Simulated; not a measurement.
**A series of single points on GaP**

System: GaP (C222₁, 4 atoms in the cell).
Method: DFT LDA, scalar-relativistic, plane waves, PAW, no spin polarisation.

The 6 runs differ only in the geometry, by a strain of the cell at fixed fractional positions. Against run 4, the strain is εxx = −0.52 η, εyy = η and εzz = −0.52 η. The structure derives from an entry of the Crystallography Open Database.

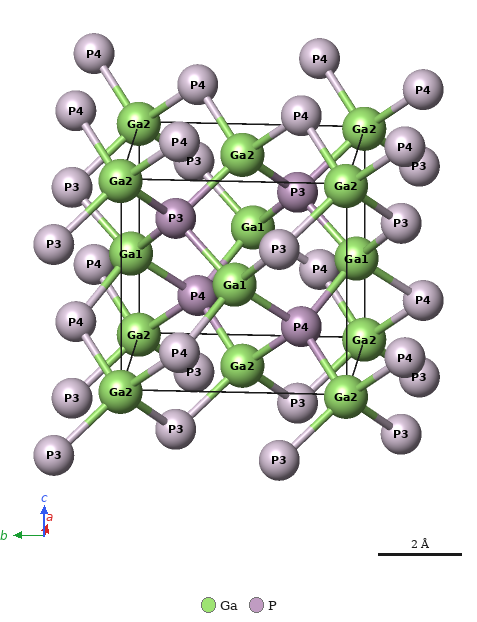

Figure 1. The structure of run 4 (ball-and-stick view of the cell 2 times as large as that of the calculation, set on its symmetry axes, seen at an oblique angle; neighbours outside the cell are drawn fainter; atoms are numbered from 1 in the order of the input).

## Input of run 4
```yaml
crystal:
  lattice:
    - [0.0, -2.7584587577, -2.6642457863]
    - [0.0, 2.7584587577, -2.6642457863]
    - [5.3284915725, 0.0, 0.0]
  atoms:
    - { symbol: Ga, position: [0.5372266414, 0.5372266414, 0.5] }
    - { symbol: Ga, position: [-0.0372266414, -0.0372266414, 0.0] }
    - { symbol: P, position: [1.0286028542, 0.4713971458, 0.25] }
    - { symbol: P, position: [0.4713971458, 0.0286028542, 0.75] }
basis:
  ecutwfc: 420
kpoints:
  mp_grid: { grid: [8, 8, 6] }
hamiltonian:
  xc: lda
scf:
  occupations: { method: gaussian, width: 0.05 }
output:
  forces: true
  stress: true
  eigenvalues: true
```

Command:
```bash
dft run input.yaml --threads 1 --pin off --max-ram 2048MiB --backend cpu --events-out ev --progress --plain --runs-dir out
```

Run 3 differs from it as follows:
```diff
-    - [0.0, -2.7584587577, -2.6642457863]
-    - [0.0, 2.7584587577, -2.6642457863]
-    - [5.3284915725, 0.0, 0.0]
+    - [0.0, -2.6956501101, -2.6956501101]
+    - [0.0, 2.6956501101, -2.6956501101]
+    - [5.3913002201, 0.0, 0.0]
```

## Results, with one run withheld

```csv
run,strain parameter η (%),"free energy per atom, from the lowest run given (meV)",pressure (GPa),gap on the mesh (eV)
1,−9.1176,28.43,−0.43,0.49
2,−4.5539,0.00,−0.68,1.09
3,−2.2769,?,?,?
4,0.0000,0.42,−0.83,1.10
5,2.2867,13.27,−0.85,0.93
6,4.5637,35.22,−0.83,0.75
```

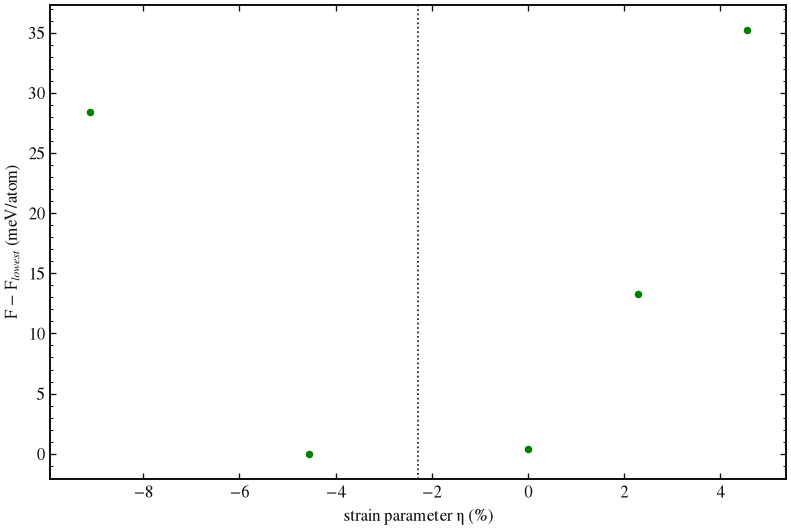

Figure 2. Free energy per atom of the runs given; the dotted line marks run 3.

What should run 3 give?

A cubic polynomial in the coordinate, fitted to the 5 runs given, misses them by at most 0.03 meV per atom. With x = η + 1.3642, it reads F = −3.033 + 1.4615 x + 0.7858 x² + 0.0095305 x³ (meV per atom). At run 3 it gives −3.72 meV per atom, and the run itself gives −3.76. The fit has its minimum at η = −2.3104 %. The gap on the mesh lies between 0.49 eV (run 1) and 1.24 eV (run 3); run 3 has 1.24 eV. These are gaps of this functional on this mesh, which can miss the band edges; they aren't the measured gap.

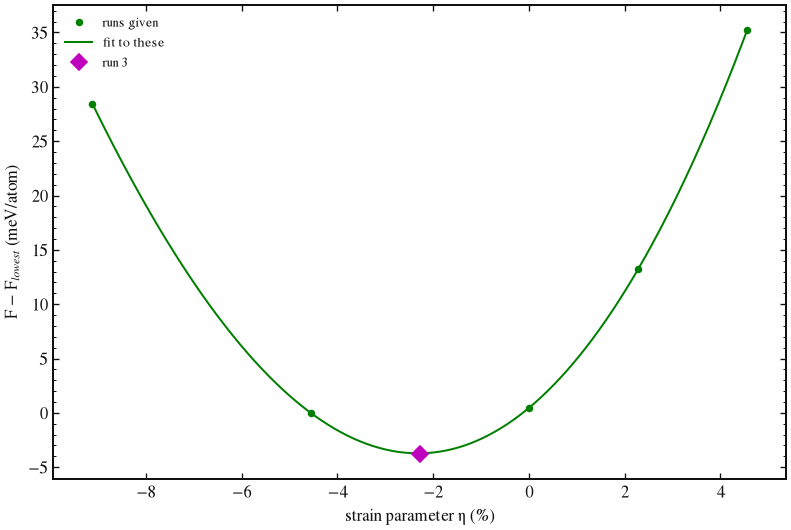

Figure 3. The fit and the withheld run.

## Output, shortened to warnings, some set-up lines, iterations and results (run 3)
```
Basis set: ecut = 420 eV, 1523 PW (Γ)
Symmetry: 4 space group operations
k-points: 84 of 384 (time reversal used)
Initial density: superposition of atomic densities (neutral atoms: chi_scale 0, normalization atom), corrected by the library's trained network
[...]
SCF iter   1: F=—  HF=-8867.414062 eV  |F-HF|=—  |Δ(HF+E_count)|=         —  Δρ=6.63e-3  dr2=3.15e-2  ethr=1.77e-3  ⟨swp⟩=6.3  Hψ=9429  notcnv=0
SCF iter   2: F=—  HF=-8867.402644 eV  |F-HF|=—  |Δ(HF+E_count)|=   1.14e-2  Δρ=3.44e-3  dr2=6.57e-3  ethr=8.75e-5  ⟨swp⟩=2.0  Hψ=3049  notcnv=0
SCF iter   3: F=—  HF=-8867.401034 eV  |F-HF|=—  |Δ(HF+E_count)|=   1.61e-3  Δρ=6.88e-4  dr2=3.24e-4  ethr=1.82e-5  ⟨swp⟩=3.0  Hψ=3444  notcnv=0
SCF iter   4: F=—  HF=-8867.400880 eV  |F-HF|=—  |Δ(HF+E_count)|=   1.54e-4  Δρ=2.79e-4  dr2=5.44e-5  ethr=8.99e-7  ⟨swp⟩=2.0  Hψ=3362  notcnv=0
SCF iter   5: F=—  HF=-8867.400857 eV  |F-HF|=—  |Δ(HF+E_count)|=   2.29e-5  Δρ=8.82e-5  dr2=8.10e-6  ethr=1.51e-7  ⟨swp⟩=2.0  Hψ=2958  notcnv=0
SCF iter   6: F=—  HF=-8867.400858 eV  |F-HF|=—  |Δ(HF+E_count)|=   5.68e-7  Δρ=1.67e-5  dr2=3.15e-7  ethr=2.25e-8  ⟨swp⟩=2.8  Hψ=3410  notcnv=0
SCF iter   7: F=-8867.400858 eV  HF=-8867.400858 eV  |F-HF|=5.04e-9  |Δ(HF+E_count)|=   8.08e-8  Δρ=2.74e-6  dr2=5.71e-9  ethr=2.78e-10  ⟨swp⟩=6.5  Hψ=8172  notcnv=0
SCF 1 converged in 7 iterations: F = -8867.400858 eV  dr2 = 5.71e-9
SCF converged after 7 iterations
Free energy (F): -8867.400858 eV
Harris-Foulkes:  -8867.400858 eV  (|F-HF|=5.04e-9)
Internal energy: -8867.400858 eV  (E = F + TS)
E sigma→0 (E₀):  -8867.400858 eV
Fermi energy:    7.926106 eV
--- Per-component energies (eV) ---
  E_band       = -116.046028
  E_kinetic    = 374.632116
  E_local      = -4360.277380  (includes V_loc(G=0)·N_el)
  E_nonlocal   = 923.959052
  E_hartree    = 2014.840048
  E_xc         = -260.973017
  E_vxc        = -240.241914  (∫ρ·V_xc dr)
  E_paw        = -4905.491605  (= ΣΔE_a)
  E_vpaw       = -843.801677  (= ΣTr[D̂ρ^β])
  E_aug_tail   = -0.000248  (compensation charges beyond the density's cutoff)
  E_ewald      = -2657.781488
  E_core_change = 3.691663  (= ΣΔE_core)
  E_smearing   = -0.000000  (= −TS)
  E_closure    = 0.000000  (closes the sum)
  Σ components = -8867.400858   (vs F -8867.400858, Δ=0.00e0)
--- Forces (eV/Å), atoms counted from 1 ---
  atom   1  Ga     0.00000000     0.00000000     0.50560652
  atom   2  Ga     0.00000000     0.00000000    -0.50560652
  atom   3  P      0.00000000     0.21272258    -0.00000000
  atom   4  P      0.00000000    -0.21272258    -0.00000000
  max |Σ_I F_I| component: 4.16e-17 eV/Å
--- Stress (GPa, compression-positive) ---
       -0.655390       0.000000       0.000000
        0.000000      -0.792837       0.000000
        0.000000       0.000000      -0.864415
  P = ⅓ Tr σ = -0.7709 GPa (-7.709 kbar)
```

Time and hardware: 6 timed runs behind this (LDA single point; inputs of 4 atoms) needed 9.6 to 11 s of wall time each (median 9.8 s), on one thread of Intel Xeon Platinum 8375C (Ice Lake). The hosts were shared, and the program was a development build.
